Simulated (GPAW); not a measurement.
# X-ray absorption near the Se K edge of YSe beside the emission into the same level

YSe in the cubic space group Fm3̄m, a = 5.703 Å. Nearest to the absorbing atom are six Y at 2.85 Å. GPAW gave the spectrum, with LDA and dipole transitions into the empty bands. The core level stays filled, so the final states are those of the ground state. The lines are broadened by a Gaussian of 2.33 eV full width that widens to 3.5 eV at 25 eV.

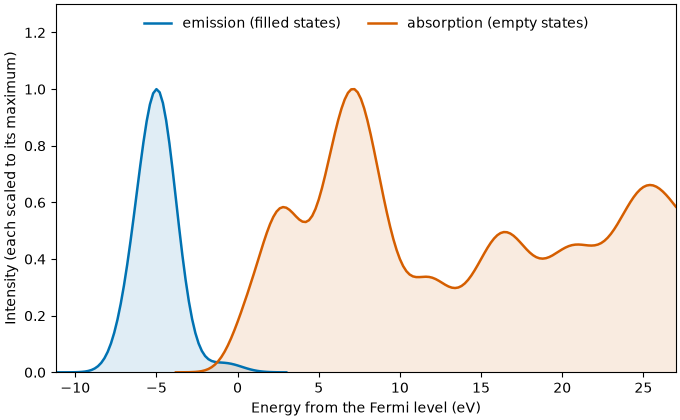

The emission is strongest 5.0 eV below the Fermi level, the absorption 7.1 eV above it. There is no gap on the mesh used, so the filled and empty parts meet. Both parts show the p character at the Se atom: emission that of the filled bands, absorption that of the empty ones. Such bands belong to the neighbours as well. The missing core hole would change the absorption, in the first few eV most of all.

Unless a measurement is named, the values are calculated.

Run times and hardware (GPAW, LDA, YSe, 2 atoms, cutoff 430 eV), all on 4 MPI ranks of Arm Neoverse V2, shared host:

| run | k-mesh | spectrum's k-mesh | empty bands | wall time |
| --- | --- | --- | --- | --- |
| SCF | 8×8×8 | – | – | 4.1 s |
| core-level spectrum | 10×10×10 | 6×6×6 | 36 | 12 s |
